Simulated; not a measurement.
# BeCo (Pm-3m): which electronic and magnetic state is lowest

Aim: start BeCo (Pm-3m) from several magnetic orders or shell fillings at one geometry and see which ends lowest.

Program: an electronic-structure code. Level of theory: DFT PBE, scalar-relativistic, plane waves, PAW. These are calculated values, not measurements.

### Step 1. The system as given

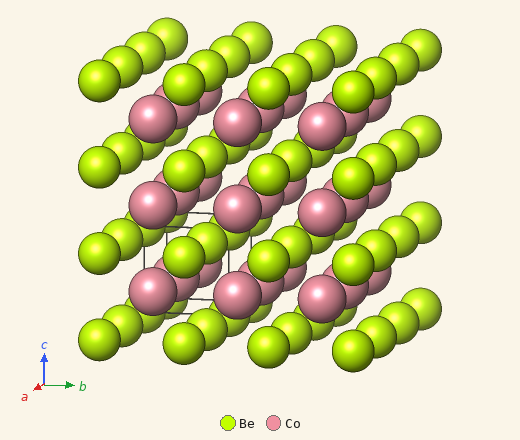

The starting structure, seen slightly off an axis (beryllium green, cobalt pink). 3×3×3 cells are drawn. Atoms on the faces are drawn again on the opposite ones.

Structure file:

```xyz
2
Lattice="2.6060 0.0000 0.0000 0.0000 2.6060 0.0000 0.0000 0.0000 2.6060" Properties=species:S:1:pos:R:3 pbc="T T T"
Be    0.0000    0.0000    0.0000
Co    1.3030    1.3030    1.3030
```

The cell is the deposited one, not relaxed. An earlier run on this cell at PBE gave -3.04 GPa at 8.849 Å³/atom (14×14×14 mesh), no gap, moments in the atoms' spheres Co 0.41 μB. The cell is stretched at this level.

### Step 2. No spin polarisation

The input, input.yaml:

```yaml
crystal:
  lattice:
    - [2.6060019134, 0.0, 0.0]
    - [0.0, 2.6060019134, 0.0]
    - [0.0, 0.0, 2.6060019134]
  atoms:
    - { symbol: Be, position: [0.0, 0.0, 0.0] }
    - { symbol: Co, position: [0.5, 0.5, 0.5] }
basis:
  ecutwfc: 420
  ecutrho_ratio: 4
kpoints:
  mp_grid: { grid: [14, 14, 14] }
hamiltonian:
  xc: pbe
scf:
  occupations: { method: gaussian, width: 0.05 }
output:
  forces: true
  stress: true
  eigenvalues: true
```

Launch:

```sh
$ dft run input.yaml --threads 4 --pin off --max-ram 9216MiB --backend cpu --events-out ev --progress --plain --runs-dir out
```

Log, shortened:

```text
Warning: RAYON_NUM_THREADS=4 ignored (pool sized by the plan → 4); use --threads N
[...]
Pseudopotentials: kind: paw
Pseudopotential: Be, paw, valence charge 2, recommended cutoff 420 eV (normal), Be.paw
Pseudopotential: Co, paw, valence charge 17, recommended cutoff 420 eV (normal), Co.paw
Functional definition: PBE
[...]
Crystal: 2 atoms, lattice volume = 17.698 Å³
Basis set: ecut = 420 eV, 341 PW (Γ), exchange–correlation on 36×36×36 points (8 copies of the dense FFT grid, shifted against one another)
Bands: 14, of which v1, the nominal top of the filled ones, is band 10 counted from 1 (9 counted from 0)
Symmetry: 48 space group operations
Space group: Pm-3m (ITA 221), of the structure as read, at distance tolerance 2.6e-5 Å
k-points: 120 of 2744
[...]
SCF iter   1: F=—  HF=-5219.499681 eV  |F-HF|=—  |Δ(HF+E_count)|=         —  Δρ=2.93e-3  dr2=8.11e-4  ethr=1.77e-3  ⟨swp⟩=5.4  Hψ=8647  notcnv=0
[...]
SCF iter   6: F=-5219.499655 eV  HF=-5219.499655 eV  |F-HF|=2.18e-11  |Δ(HF+E_count)|=  5.15e-10  Δρ=7.56e-7  dr2=5.53e-11  ethr=4.05e-11  ⟨swp⟩=1.6  Hψ=5334  notcnv=0
[...]
SCF converged after 6 iterations
Free energy (F): -5219.499655 eV
[...]
E sigma→0 (E₀):  -5219.497813 eV
Entropy (-TS):   -0.003683 eV (-1.841 meV/atom)
Fermi energy:    14.346612 eV
[...]
--- Forces (eV/Å), atoms counted from 1 ---
  atom   1  Be    -0.00000000    -0.00000000    -0.00000000
  atom   2  Co     0.00000000    -0.00000000     0.00000000
[...]
--- Stress (GPa, compression-positive) ---
       -3.414863      -0.000000       0.000000
        0.000000      -3.414863       0.000000
        0.000000      -0.000000      -3.414863
  P = ⅓ Tr σ = -3.4149 GPa (-34.149 kbar)
--- Band table (eV; the first three rows and the last of 120) ---
  k-point 0: bands = ["-80.0288", "-43.2645", "-43.2645", "-43.2645", "4.8694", "11.7922", "11.7922", "14.4018", "14.4018", "14.4018", "22.0286", "22.0286", "22.0286", "29.5313"]
[...]
```

Run time: 2 s. Hardware: 4 threads of Intel Xeon at 2.50GHz (Skylake/Cascade Lake), shared host; peak memory 0.33 GiB.

Read off: volume 8.849 Å³/atom, pressure -3.41 GPa, metallic.

### Step 3. Antiferromagnetic, doubled cell, propagation vector (0, 0, 1/2)

The input, input.yaml:

```yaml
crystal:
  lattice:
    - [2.6060019134, 0.0, 0.0]
    - [0.0, 2.6060019134, 0.0]
    - [0.0, 0.0, 5.2120038268]
  atoms:
    - { symbol: Be, position: [0.0, 0.0, 0.0] }
    - { symbol: Co, position: [0.5, 0.5, 0.25], spin: 1.5 }
    - { symbol: Be, position: [0.0, 0.0, 0.5] }
    - { symbol: Co, position: [0.5, 0.5, 0.75], spin: -1.5 }
basis:
  ecutwfc: 420
  ecutrho_ratio: 4
kpoints:
  mp_grid: { grid: [14, 14, 7] }
hamiltonian:
  xc: pbe
scf:
  occupations: { method: gaussian, width: 0.05 }
output:
  forces: true
  stress: true
  eigenvalues: true
  populations: true
  write_density: true
  write_potential: true
  elf: true
  volumetric_format: npy
magnetization:
  spin_polarized: true
```

Launch:

```sh
$ dft run input.yaml --threads 4 --pin off --max-ram 9216MiB --backend cpu --events-out ev --progress --plain --runs-dir out
```

Log, shortened:

```text
Warning: RAYON_NUM_THREADS=4 ignored (pool sized by the plan → 4); use --threads N
[...]
Pseudopotentials: kind: paw
Pseudopotential: Be, paw, valence charge 2, recommended cutoff 420 eV (normal), Be.paw
Pseudopotential: Co, paw, valence charge 17, recommended cutoff 420 eV (normal), Co.paw
Functional definition: PBE
[...]
Crystal: 4 atoms, lattice volume = 35.396 Å³
Basis set: ecut = 420 eV, 677 PW (Γ), exchange–correlation on 36×36×72 points (8 copies of the dense FFT grid, shifted against one another)
Bands: 25, of which v1, the nominal top of the filled ones, is band 19 counted from 1 (18 counted from 0)
Symmetry: 16 space group operations
Space group: P4/mmm (ITA 123), of the structure as read, at distance tolerance 3.3e-5 Å
Magnetic group: BNS 123.348 (UNI 1008), of the structure as read, at distance tolerance 3.3e-5 Å
k-points: 144 of 1372
[...]
Starting moments: Σ|m| = 3 μB on 2 of 4 sites
Starting magnetic order: antiferromagnet; a translation exchanges its spin sublattices: spin-degenerate at every k-point
[...]
WARN: the starting moments were not kept: 1 of 2 ended reversed and 1 kept their direction, counting a site from 0.1 of the cell's largest site moment. The largest reversed, site 1 (counted from 0, in the order of the report's site_moments_mub), started with +1.5 μB and closes at -4.1e-1 [...]
Per-site moments (μB) at R_I (Å): [(0.021037089794263282, 0.9309563419675426), (-0.4102686917715765, 0.9309563419675426), (0.021037089794263254, 0.9309563419675426), (-0.41033702408955675, 0.9309563419675426)]
Free energy (F): -10439.023395 eV
[...]
E sigma→0 (E₀):  -10439.021479 eV
Entropy (-TS):   -0.003833 eV (-0.958 meV/atom)
Fermi energy:    14.428336 eV
[...]
--- Forces (eV/Å), atoms counted from 1 ---
  atom   1  Be    -0.00000000     0.00000000     0.00016184
  atom   2  Co    -0.00000000    -0.00000000     0.00000000
  atom   3  Be     0.00000000     0.00000000    -0.00016184
  atom   4  Co     0.00000000    -0.00000000     0.00000000
[...]
--- Stress (GPa, compression-positive) ---
       -3.037301       0.000000       0.000000
        0.000000      -3.037301       0.000000
        0.000000       0.000000      -3.037269
  P = ⅓ Tr σ = -3.0373 GPa (-30.373 kbar)
--- Band table (eV; the first three rows and the last of 288) ---
[... band rows left out ...]
[...]
--- Löwdin populations: 4 sites ---
  site symbol       q [e]    m [muB]
     0     Be      1.0288     0.0059
     1     Co     17.2190    -0.4161
     2     Be      1.0288     0.0059
     3     Co     17.2189    -0.4161
  spilling = 0.039594 (of n_electrons = 38.000000)
```

Run time: 1.8 min. Hardware: 4 threads of Intel Xeon at 2.50GHz (Skylake/Cascade Lake), shared host; peak memory 0.99 GiB.

Read off: volume 8.849 Å³/atom, pressure -3.04 GPa, metallic, moments in the atoms' spheres Co -0.41 μB.

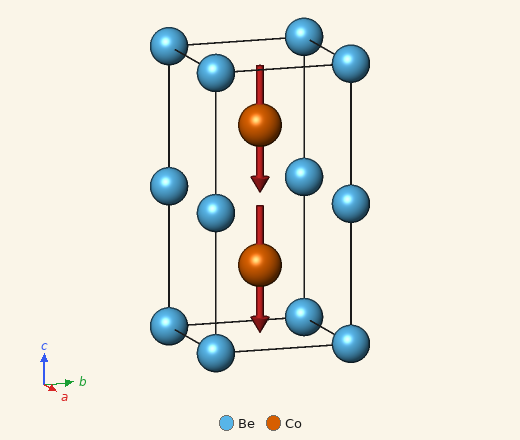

Spin moments on the atoms; the longest arrow is 0.41 μB, and the direction is arbitrary without spin–orbit coupling.

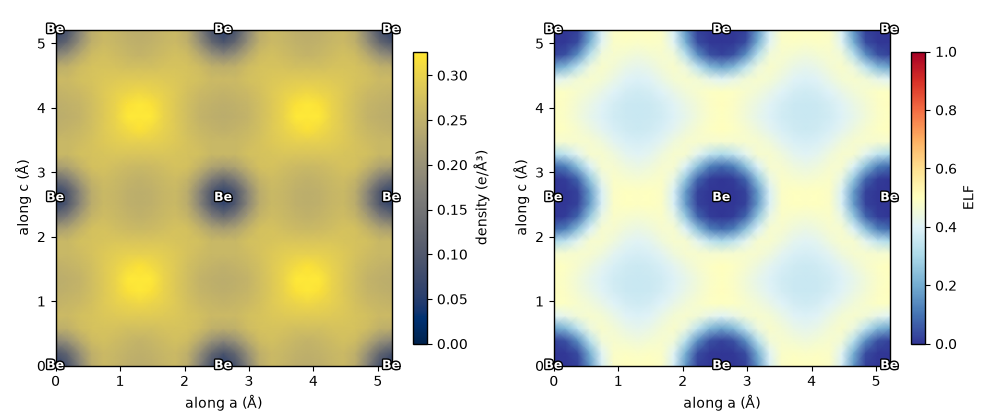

Density (left) and ELF (right) in a lattice plane of the grid's cell (edges 2.61 and 5.21 Å, at 0.000 of the third edge), which holds Be. Only atoms in the plane are labelled. Both are smooth fields of the valence electrons: close to the nuclei they are not physical.

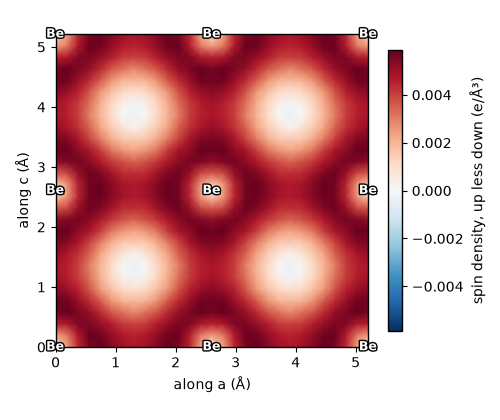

Spin density in a lattice plane of the grid's cell (edges 2.61 and 5.21 Å, at 0.000 of the third edge), which holds Be.

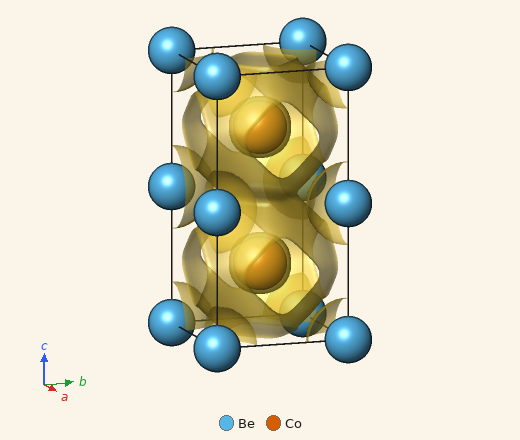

Surface of ELF = 0.42, drawn in one cell.

The highest ELF values outside the cores: 0.50 on the Be–Be line, 1.1 Å from Be; 0.48 in the shell around Be, 0.9 Å from Be; 0.47 beside Be, off the lines to its neighbours, 1.0 Å from Be.

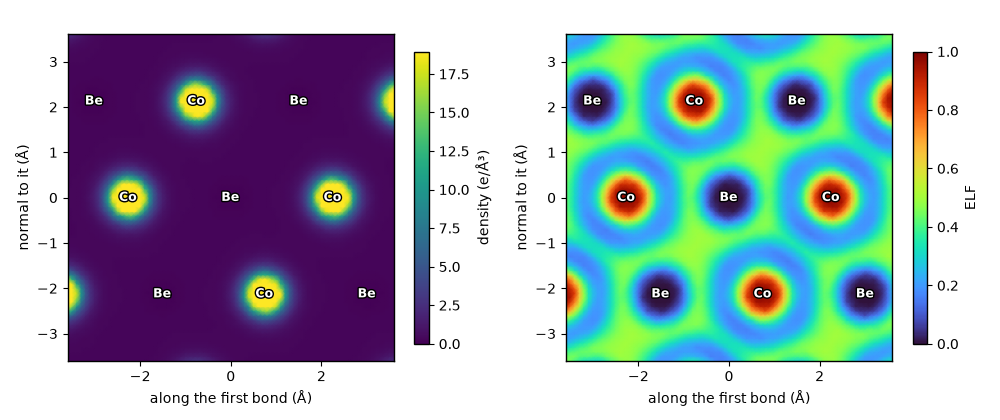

Density and ELF in the plane through atom 1 (Be) and two of its nearest Co neighbours; the density scale stops at 18.95 e/Å³.

(Part 1 of 2 ends here.)
